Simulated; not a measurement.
CaCo₂As₂: single-point calculation

- system: CaCo₂As₂ (5 atoms in the cell)
- method: DFT PBE, scalar-relativistic, plane waves, PAW, spin-polarised

The structure derives from a Materials Project entry. Figures and captions count atoms from 1; the log counts them from 0 in places.

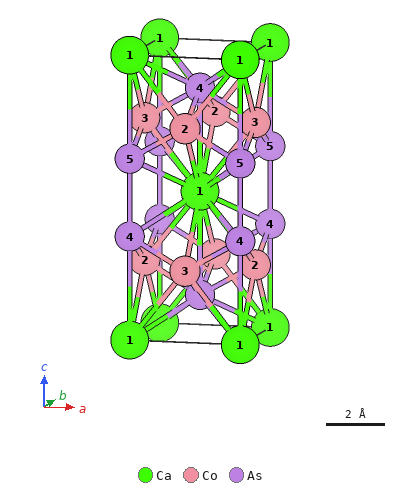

**Figure 1.** The structure as given in the input (ball-and-stick view of the cell 2 times as large as that of the calculation, set on its symmetry axes, seen slightly off an axis; atoms are numbered from 1 in the order of the input). An atom can appear more than once, as a periodic image.

### The input
```yaml
crystal:
  lattice:
    - [-2.0043614094, 2.0043614094, 5.0470084001]
    - [2.0043614094, -2.0043614094, 5.0470084001]
    - [2.0043614094, 2.0043614094, -5.0470084001]
  atoms:
    - { symbol: Ca, position: [0.0, 0.0, 0.0] }
    - { symbol: Co, position: [0.75, 0.25, 0.5], spin: 0.71 }
    - { symbol: Co, position: [0.25, 0.75, 0.5], spin: 0.71 }
    - { symbol: As, position: [0.36348384, 0.36348384, 0.0] }
    - { symbol: As, position: [0.63651616, 0.63651616, 0.0] }
basis:
  ecutwfc: 420
kpoints:
  mp_grid: { grid: [12, 12, 12] }
hamiltonian:
  xc: pbe
scf:
  occupations: { method: gaussian, width: 0.1 }
output:
  forces: true
  stress: true
  eigenvalues: true
  populations: true
magnetization:
  spin_polarized: true
```

Run on 1 thread of Intel Xeon @ 2.80GHz (Skylake/Cascade Lake), 24 GiB of memory available, shared host.

Run as:
```bash
dft run input.yaml --threads 1 --pin off --max-ram 2560MiB --backend cpu --events-out ev --progress --plain --runs-dir out
```

### What the program printed
```
basis.fft_grid_basis auto: the FFT boxes are laid along the combinations [[1, 0, 1], [0, 1, 1], [0, 0, 1]] of the cell's own vectors, 4.009, 4.009 and 5.789 Å long. The dense box has 27×27×40 points. Along the cell's own vectors, as sized, it would have 40×40×40, 2.19 times as many. Of the 16 symmetry operations that the crystal satisfies within crystal.symmetry.tolerance (time reversal apart; of a slab, those that keep its plane) the dense box along the cell's own vectors carries 16, and the one as laid loses 12 of those. basis.fft_grid_basis: typed keeps the cell's own vectors: state it where this run's energies or levels are differenced outside the engine with another run's, or held beside a run that keeps those vectors.
Engine: dft, x86_64-unknown-linux-gnu
Pseudopotentials: kind: paw
Pseudopotential: Ca, paw, valence charge 10, recommended cutoff 420 eV (normal), Ca.paw
Pseudopotential: Co, paw, valence charge 17, recommended cutoff 420 eV (normal), Co.paw
Pseudopotential: As, paw, valence charge 15, recommended cutoff 420 eV (normal), As.paw
Functional definition: PBE
  parameter kappa = 0.804
  parameter beta = 0.06672455060314922
  exchange = pbe_x(kappa = kappa, mu = beta*pi^2/3)
  correlation = pbe_c(beta = beta)
Crystal: 5 atoms, lattice volume = 81.105 Å³
Basis set: ecut = 420 eV, 1605 PW (Γ), FFT grids on a1+a3, a2+a3, a3, exchange–correlation on 54×54×80 points (8 copies of the dense FFT grid, shifted against one another)
Bands: 46, of which v1, the nominal top of the filled ones, is band 37 counted from 1 (36 counted from 0)
Symmetry: 16 space group operations
Space group: I4/mmm (ITA 139), of the structure as read, at distance tolerance 4.3e-5 Å
Magnetic group: BNS 139.531 (UNI 1191), of the structure as read, at distance tolerance 4.3e-5 Å
k-points: 163 of 1728
Non-local potential: Ca, projectors of the file, l = 0: 3, l = 1: 2, l = 2: 2
Non-local potential: Co, projectors of the file, l = 0: 3, l = 1: 2, l = 2: 3, l = 3: 1
Non-local potential: As, projectors of the file, l = 0: 2, l = 1: 2, l = 2: 3, l = 3: 1
PAW form: soft (Blöchl's): semilocal exchange-correlation on the pseudo side does not see the compensation charge
PAW one-centre angular grid: Ca, 110 points (default); XC on 64 Gauss nodes
PAW one-centre angular grid: Co, 590 points (default); XC on 64 Gauss nodes
PAW one-centre angular grid: As, 590 points (default); XC on 64 Gauss nodes
Initial density: superposition of atomic densities (chi_scale 0.1, normalization cell, long waves kept (reshape's long-wave potential 0.00 eV rms))
Starting moments: Σ|m| = 1.42 μB on 2 of 5 sites
Initial wavefunctions: pseudopotential atomic-orbital guess
Functional: x = pbe(κ = 0.804, μ = 0.2195149727645171), c = pbe(β = 0.06672455060314922)
SCF iter   1: F=—  HF=-21784.155777 eV  |F-HF|=—  |Δ(HF+E_count)|=         —  Δρ=6.45e-2 (↑6.45e-2 ↓5.54e-2)  dr2=9.90e0  dr2_m=6.51e-2  M=1.046 μB ∫|m|=1.217 μB  β_m=0.30  ethr=3.10e-3  ⟨swp⟩=7.7  Hψ=61157  notcnv=0
Mixer restart at iter 1: flushing history
preconditioner: auto → Kerker (q_TF=auto, 2.687 Å⁻¹)  [metal: Δε(μ)=0.002 eV  Ē_g=9.663 eV  σ=0.100 eV  W_gap=0.01  n_scr=32 (ndim 8)  ℏωp=24.7 eV  f_vac=0.000  D(μ)=5.63/eV (n_scr^D=60)]
spin=Collinear: Kerker preconditioning applied to the charge; magnetization (m = ρ↑ − ρ↓) channel mixes plain (no charge-response kernel on spin).
SCF iter   2: F=—  HF=-21781.285176 eV  |F-HF|=—  |Δ(HF+E_count)|=    2.87e0  Δρ=2.11e-2 (↑2.11e-2 ↓1.95e-2)  dr2=1.10e0  dr2_m=1.28e-1  M=1.431 μB ∫|m|=1.572 μB  β_m=0.31  ethr=3.10e-3  ⟨swp⟩=2.7  Hψ=24302  notcnv=0  defer=881
SCF iter   3: F=—  HF=-21782.284248 eV  |F-HF|=—  |Δ(HF+E_count)|=   9.99e-1  Δρ=1.87e-2 (↑1.87e-2 ↓1.38e-2)  dr2=7.16e-1  dr2_m=6.24e-2  M=1.432 μB ∫|m|=1.556 μB  β_m=0.65  ethr=1.49e-3  ⟨swp⟩=2.0  Hψ=19192  notcnv=0  defer=960
SCF iter   4: F=—  HF=-21784.269032 eV  |F-HF|=—  |Δ(HF+E_count)|=    1.98e0  Δρ=1.77e-2 (↑1.77e-2 ↓1.61e-2)  dr2=1.05e0  dr2_m=2.98e-3  M=1.393 μB ∫|m|=1.496 μB  β_m=0.73  ethr=9.68e-4  ⟨swp⟩=3.0  Hψ=22764  notcnv=0  defer=961
SCF iter   5: F=—  HF=-21784.444276 eV  |F-HF|=—  |Δ(HF+E_count)|=   1.75e-1  Δρ=1.50e-2 (↑8.47e-3 ↓1.50e-2)  dr2=2.23e-1  dr2_m=9.74e-3  M=1.341 μB ∫|m|=1.452 μB  β_m=0.68  ethr=9.68e-4  ⟨swp⟩=3.0  Hψ=25496  notcnv=0  defer=911
SCF iter   6: F=—  HF=-21784.424941 eV  |F-HF|=—  |Δ(HF+E_count)|=   1.93e-2  Δρ=5.18e-3 (↑2.25e-3 ↓5.18e-3)  dr2=2.81e-2  dr2_m=2.58e-3  M=1.356 μB ∫|m|=1.471 μB  β_m=0.84  ethr=3.01e-4  ⟨swp⟩=2.1  Hψ=22057  notcnv=0  defer=906
SCF iter   7: F=—  HF=-21784.425763 eV  |F-HF|=—  |Δ(HF+E_count)|=   8.22e-4  Δρ=1.65e-3 (↑1.65e-3 ↓1.37e-3)  dr2=8.15e-3  dr2_m=2.03e-5  M=1.370 μB ∫|m|=1.495 μB  β_m=0.69  ethr=3.80e-5  ⟨swp⟩=2.0  Hψ=29058  notcnv=0  defer=906
SCF iter   8: F=—  HF=-21784.422763 eV  |F-HF|=—  |Δ(HF+E_count)|=   3.00e-3  Δρ=6.09e-4 (↑6.09e-4 ↓5.37e-4)  dr2=1.16e-3  dr2_m=2.80e-6  M=1.367 μB ∫|m|=1.495 μB  β_m=0.85  ethr=1.10e-5  ⟨swp⟩=2.0  Hψ=23665  notcnv=0  defer=906
SCF iter   9: F=—  HF=-21784.422766 eV  |F-HF|=—  |Δ(HF+E_count)|=   2.38e-6  Δρ=2.07e-4 (↑2.07e-4 ↓1.39e-4)  dr2=1.44e-4  dr2_m=2.19e-6  M=1.366 μB ∫|m|=1.495 μB  β_m=0.91  ethr=1.57e-6  ⟨swp⟩=2.0  Hψ=19081  notcnv=0  defer=906
SCF iter  10: F=—  HF=-21784.422742 eV  |F-HF|=—  |Δ(HF+E_count)|=   2.37e-5  Δρ=5.83e-5 (↑4.58e-5 ↓5.83e-5)  dr2=8.88e-6  dr2_m=1.16e-7  M=1.365 μB ∫|m|=1.495 μB  β_m=0.95  ethr=1.94e-7  ⟨swp⟩=2.0  Hψ=17736  notcnv=0  defer=906
SCF iter  11: F=—  HF=-21784.422734 eV  |F-HF|=—  |Δ(HF+E_count)|=   8.35e-6  Δρ=5.65e-5 (↑4.37e-5 ↓5.65e-5)  dr2=7.63e-6  dr2_m=3.44e-8  M=1.366 μB ∫|m|=1.495 μB  β_m=0.98  ethr=1.20e-8  ⟨swp⟩=2.1  Hψ=20685  notcnv=0  defer=906
SCF iter  12: F=—  HF=-21784.422734 eV  |F-HF|=—  |Δ(HF+E_count)|=   5.44e-7  Δρ=4.42e-6 (↑3.44e-6 ↓4.42e-6)  dr2=5.30e-8  dr2_m=8.52e-10  M=1.365 μB ∫|m|=1.495 μB  β_m=0.99  ethr=1.03e-8  ⟨swp⟩=2.0  Hψ=18468  notcnv=0  defer=906
SCF iter  13: F=—  HF=-21784.422734 eV  |F-HF|=—  |Δ(HF+E_count)|=   1.58e-8  Δρ=6.90e-6 (↑6.31e-6 ↓6.90e-6)  dr2=1.21e-7  dr2_m=8.16e-11  M=1.365 μB ∫|m|=1.495 μB  β_m=0.99  ethr=7.16e-11  ⟨swp⟩=2.0  Hψ=27117  notcnv=0  defer=906
SCF iter  14: F=-21784.422734 eV  HF=-21784.422734 eV  |F-HF|=7.79e-9  |Δ(HF+E_count)|=   9.47e-9  Δρ=1.73e-6 (↑1.48e-6 ↓1.73e-6)  dr2=8.86e-9  dr2_m=1.52e-11  M=1.365 μB ∫|m|=1.495 μB  ethr=7.16e-11  ⟨swp⟩=8.0  Hψ=58572  notcnv=0
SCF 1 converged in 14 iterations: F = -21784.422734 eV  dr2 = 8.86e-9
  greatest PAW one-centre occupation: 1.001 electrons in one spin orbital (limit 2), on the Co atom at site 2 (counted from 0), in its partial waves of l = 1
```

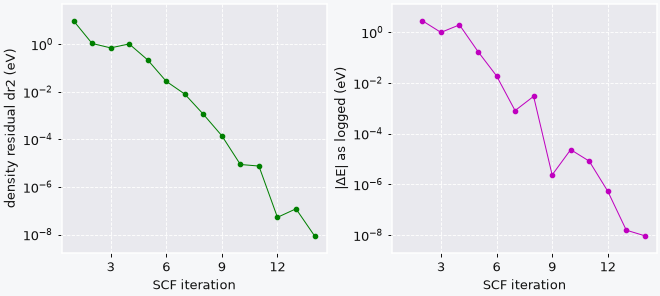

**Figure 2.** Convergence of the self-consistent field: density residual dr2 and size of the energy change against the SCF iteration. The residual comes down, with one marked jump up, by a factor of about 2.5, at step 13.

```
SCF converged after 14 iterations
Magnetization: 1.3654 μB (37.6827 up, 36.3173 down)
Absolute magnetization: 1.4959 μB (∫|ρ↑−ρ↓|, with the PAW one-centre terms)
Spin contamination: 0.0286 ħ² per cell (⟨S²⟩ above its minimum at these occupations)
Per-site moments (μB) at R_I (Å): [(0.009387598514530195, 1.3001148950067336), (0.6694418738758441, 0.9522991787606641), (0.669441873875844, 0.9522991787606641), (0.0053569827701621915, 0.9522991787606641), (0.005356982770162344, 0.9522991787606641)]
Free energy (F): -21784.422734 eV
Harris-Foulkes:  -21784.422734 eV  (|F-HF|=7.79e-9)
Internal energy: -21784.409805 eV  (E = F + TS)
E sigma→0 (E₀):  -21784.416269 eV
Entropy (-TS):   -0.012930 eV (-2.586 meV/atom)
Fermi energy:    13.884893 eV
--- Per-component energies (eV) ---
  E_band       = -1099.488699
  E_kinetic    = 1400.699574
  E_local      = -11694.396590  (includes V_loc(G=0)·N_el)
  E_nonlocal   = -356.210639
  E_hartree    = 5445.042944
  E_xc         = -616.216945
  E_vxc        = -743.816017  (∫ρ·V_xc dr)
  E_paw        = -7569.433922  (= ΣΔE_a)
  E_vpaw       = -595.861798  (= ΣTr[D̂ρ^β])
  E_aug_tail   = 0.000219  (compensation charges beyond the density's cutoff)
  E_ewald      = -8393.894446
  E_smearing   = -0.012930  (= −TS)
  E_closure    = 0.000000  (closes the sum)
  Σ components = -21784.422734   (vs F -21784.422734, Δ=0.00e0)
--- Forces (eV/Å), atoms counted from 1 ---
  atom   1  Ca     0.00000000     0.00000000     0.00000000
  atom   2  Co     0.00000000     0.00000000     0.00000000
  atom   3  Co     0.00000000     0.00000000     0.00000000
  atom   4  As    -0.00000000     0.00000000     0.37088001
  atom   5  As    -0.00000000     0.00000000    -0.37088001
  max |Σ_I F_I| component: 2.22e-16 eV/Å
--- Stress (GPa, compression-positive) ---
        2.350904       0.000000       0.000000
        0.000000       2.350904       0.000000
       -0.000000      -0.000000       2.878029
  P = ⅓ Tr σ = 2.5266 GPa (25.266 kbar)
--- Band table (eV; the first three rows and the last of 326) ---
  k-point 0 ↑: bands = ["-81.3002", "-81.2934", "-44.7487", "-44.7487", "-44.7081", "-44.7081", "-44.3987", "-44.3901", "-27.0407", "-22.1273", "-22.1048", "-22.1048", "-22.0942", "-22.0942", "-22.0880", "-22.0447", "-22.0438", "-22.0312", "-22.0272", "-8.0908", "-8.0908", "-8.0603", "0.3570", "3.1983", "7.5045", "9.8486", "9.8486", "10.3104", "10.5600", "10.5863", "10.5863", "12.3270", "12.4523", "12.6737", "12.8333", "12.8333", "12.8901", "14.5381", "15.2256", "15.2256", "16.5729", "17.4263", "17.6258", "17.8224", "18.3846", "18.9465"]
  k-point 1 ↑: bands = ["-81.3000", "-81.2936", "-44.7490", "-44.7457", "-44.7111", "-44.7078", "-44.3984", "-44.3904", "-27.0402", "-22.1273", "-22.1051", "-22.1049", "-22.0944", "-22.0941", "-22.0880", "-22.0445", "-22.0437", "-22.0311", "-22.0273", "-8.0974", "-8.0952", "-8.0589", "0.4491", "3.1846", "7.5875", "9.6328", "9.8505", "10.3157", "10.3653", "10.6179", "10.6370", "12.3008", "12.4462", "12.5907", "12.6053", "12.7664", "13.1215", "14.1275", "14.7791", "15.8284", "16.9857", "17.3003", "17.9714", "18.2825", "18.4533", "18.9649"]
  k-point 2 ↑: bands = ["-81.2994", "-81.2942", "-44.7500", "-44.7376", "-44.7195", "-44.7071", "-44.3975", "-44.3911", "-27.0387", "-22.1274", "-22.1059", "-22.1051", "-22.0948", "-22.0939", "-22.0878", "-22.0439", "-22.0435", "-22.0309", "-22.0276", "-8.1138", "-8.1070", "-8.0551", "0.7047", "3.1520", "7.7676", "9.2274", "9.6786", "9.8537", "10.5251", "10.6785", "10.7833", "12.2181", "12.3841", "12.4309", "12.4456", "12.6019", "13.2625", "13.6639", "14.2457", "16.7853", "17.2176", "17.2681", "18.2543", "18.2956", "18.8825", "19.0314"]
  k-point 162 ↓: bands = ["-80.5027", "-80.4957", "-43.8910", "-43.8910", "-43.8490", "-43.8490", "-43.7817", "-43.7728", "-27.0333", "-22.1283", "-22.1054", "-22.1054", "-22.0908", "-22.0908", "-22.0872", "-22.0425", "-22.0389", "-22.0277", "-22.0263", "-8.0799", "-8.0799", "-8.0716", "1.3798", "1.6096", "8.4747", "10.2874", "10.2874", "10.3104", "10.3104", "10.9332", "11.5655", "12.3216", "13.0752", "13.3723", "13.3723", "14.1384", "14.1910", "14.9064", "15.4253", "16.4497", "16.6364", "16.6364", "17.5864", "18.1023", "18.3420", "18.3420"]
--- Löwdin populations: 5 sites ---
  site symbol       q [e]    m [muB]
     0     Ca      8.4365    -0.0071
     1     Co     16.6786     0.6576
     2     Co     16.6786     0.6576
     3     As     15.6221     0.0453
     4     As     15.6221     0.0453
  spilling = 0.013001 (of n_electrons = 74.000000)
```

### File populations.tsv
```
# site	symbol	l	j	q_up	q_dn
# orbitals = lowdin
# n_electrons = 74.000000
# spilling = 0.013001
0	Ca	0_3S	-	0.994911	0.994915
0	Ca	0_4S	-	0.223500	0.230961
0	Ca	1_3P	-	2.996299	2.995914
1	Co	0_3S	-	0.991019	0.991055
1	Co	0_4S	-	0.294219	0.283707
1	Co	1_3P	-	2.997463	2.997313
1	Co	2_3D	-	4.385424	3.738420
2	Co	0_3S	-	0.991019	0.991055
2	Co	0_4S	-	0.294219	0.283707
2	Co	1_3P	-	2.997463	2.997313
2	Co	2_3D	-	4.385424	3.738420
3	As	0_4S	-	0.848670	0.842386
3	As	1_4P	-	1.985770	1.946801
3	As	2_3D	-	4.999245	4.999223
4	As	0_4S	-	0.848670	0.842386
4	As	1_4P	-	1.985770	1.946801
4	As	2_3D	-	4.999245	4.999223
```

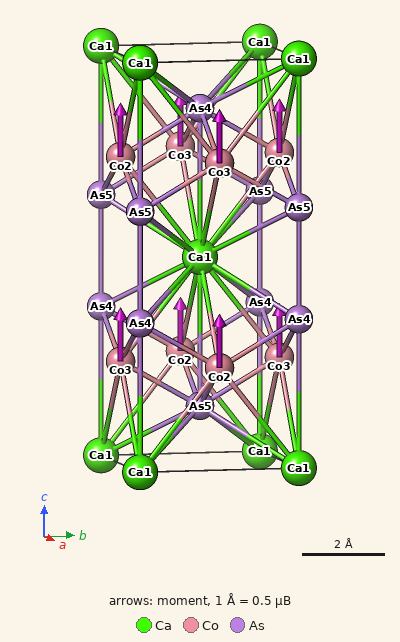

**Figure 3.** Magnetic moments of the sites as pink arrows (ball-and-stick view of the cell 2 times as large as that of the calculation, set on its symmetry axes, seen slightly off an axis; atoms are numbered from 1 in the order of the input); small moments hardly show. The run is collinear, so the axis drawn is arbitrary. Site moments: Co2, Co3 (0.67 μB). They are counted near the atoms and needn't add up to the moment of the cell.

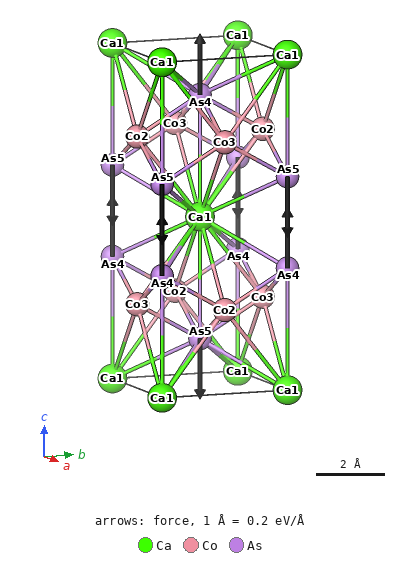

**Figure 4.** Forces on the atoms as black arrows (ball-and-stick view of the cell 2 times as large as that of the calculation, set on its symmetry axes, seen slightly off an axis; atoms are numbered from 1 in the order of the input). The largest act on As4, As5 (0.37 eV/Å). The geometry is not a stationary point of this energy.

### Summary

```csv
quantity,value
outcome,converged
space group (tolerance 0.01 Å),I4/mmm (139)
electrons treated,74
free energy,−21784.4227 eV
Fermi energy,13.885 eV
gap on the k-point mesh,none (metallic)
net moment of the cell,1.37 μB
integrated absolute moment,1.50 μB
pressure,2.53 GPa
largest force (length of the vector),0.371 eV/Å
wall time,1.8 min
peak memory,1 GiB
```
